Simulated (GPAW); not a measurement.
# X-ray absorption near the C K edge of Ti₃InC: what the core hole does

Ti₃InC in the cubic space group Pm3̄m, with a = 4.236 Å. The nearest neighbours of the C atom in question are six Ti at 2.12 Å. The C K edge was computed with LDA in GPAW, from dipole transitions into the empty bands. Each line is drawn as a Gaussian of 0.9 eV full width that widens to 3.5 eV at 25 eV.

Both curves are for the same site and scaled to the same mean over the first 16 eV, so a change of the whole doesn't show. Each counts energy from its own Fermi level.

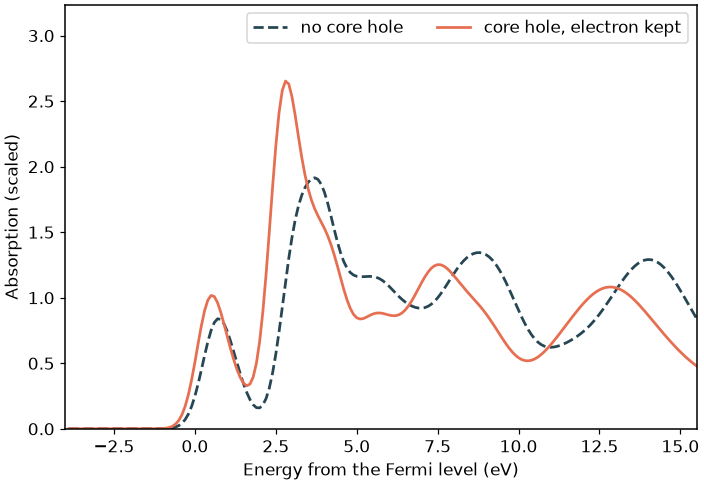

With the hole, the first 6 eV of the scaled curve hold 19 % more weight than without it. Point by point the curves differ by up to 63 % of the greatest height. One expects this: the hole pulls the empty states of its own atom down. A strong maximum moves from 3.7 to 2.8 eV and grows to 1.4 times its height. The holes repeat every 7.3 Å, close enough that they may still act on each other. Part of the fall towards the end of the range may be lost weight, since the method's partial waves grow incomplete there. The structure is taken as given: this run doesn't tell whether it is the form that the compound takes at room conditions.

Wall times of the underlying runs (GPAW, LDA, Ti3InC, cutoff 430 eV), all on 4 MPI ranks of Arm Neoverse V1, shared host:

| run | atoms | k-mesh | spectrum's k-mesh | empty bands | core hole | wall time |
| --- | --- | --- | --- | --- | --- | --- |
| SCF | 5 | 6×6×6 | – | – | – | 13 s |
| core-level spectrum | 5 | 8×8×8 | 7×7×7 | 63 | – | 37 s |
| core-level spectrum | 20 | 4×4×4 | 5×5×5 | 243 | XCH | 14 min |
